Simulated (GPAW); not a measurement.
# KI (Fm-3m): refractive index against wavelength

The refractive index of KI (Fm-3m) below the direct gap (3.98 eV on the mesh) is read from one computed spectrum, n = √(Re ε).

Cell: a, b, c = 4.996, 4.996, 4.996 Å (primitive vectors), 2 atoms.

Method: GPAW 26.7.0, PBE, RPA, k-mesh 9×9×9, local fields up to 50 eV, Lorentzian half width 0.15 eV.

Launch of the response step: `OMP_NUM_THREADS=1 python df.py`. The run took 7.2 min, its band step included, on 1 thread of Arm Neoverse N1, with other jobs on the host.

```
wavelength (nm)  photon energy E (eV)       n
           1310                 0.946  1.6256
           1064                 1.165  1.6299
            850                 1.459  1.6373
            700                 1.771  1.6474
            633                 1.959  1.6548
            532                 2.331       ?
            450                 2.755  1.6998
```

In the single-oscillator model n² − 1 = E₀E_d/(E₀² − E²), so 1/(n² − 1) = E₀/E_d − E²/(E₀E_d) is linear in E².

Working, on the rows shown:

| x = E² (eV²) | y = 1/(n² − 1) |
| --- | --- |
| 0.895757 | 0.6088 |
| 1.35784 | 0.603655 |
| 2.12762 | 0.594972 |
| 3.13716 | 0.583456 |
| 3.83641 | 0.575254 |
| 7.59115 | 0.529291 |

Means: x̄ = 3.1577, ȳ = 0.58257. Σ(x − x̄)(y − ȳ) = -0.3513, Σ(x − x̄)² = 29.53. Slope = -0.3513 / 29.53 = -0.01189; intercept = ȳ − slope · x̄ = 0.62013. Turned back into n, the line misses the rows shown by at most 0.00069.

Task: Fill in the last column of the withheld row.

Result: At x = 5.4314 the line gives y = 0.55553, that is 1.6733. The run gave 1.6726, so the interpolation is off by 0.00075, 1.0 % of the range in the table.

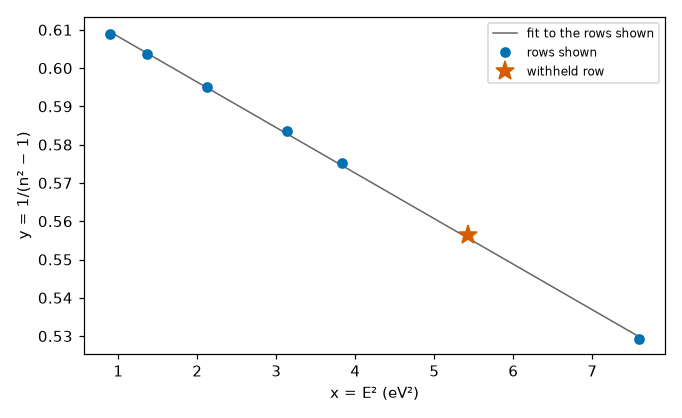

Refitted with all rows, the slope is -0.01185 and the intercept 0.62008. These give E₀ = √(intercept/−slope) = 7.23 eV and E_d = E₀/intercept = 11.7 eV; E₀ is 1.8 times the direct gap. The electronic limit at long wavelengths, without lattice vibrations, is n = √(1 + 1/intercept) = 1.616. Excitons are left out; PBE gaps are as a rule too small. The values come from a sum over the points of one k-mesh and carry its error, which grows as the direct gap shrinks. Spin-orbit coupling is left out.

[Logs are printed without paths, hosts, clocks, repeated set-up lines and the standing remarks that a program may print on its own settings, such as how far it seeks lower states.]
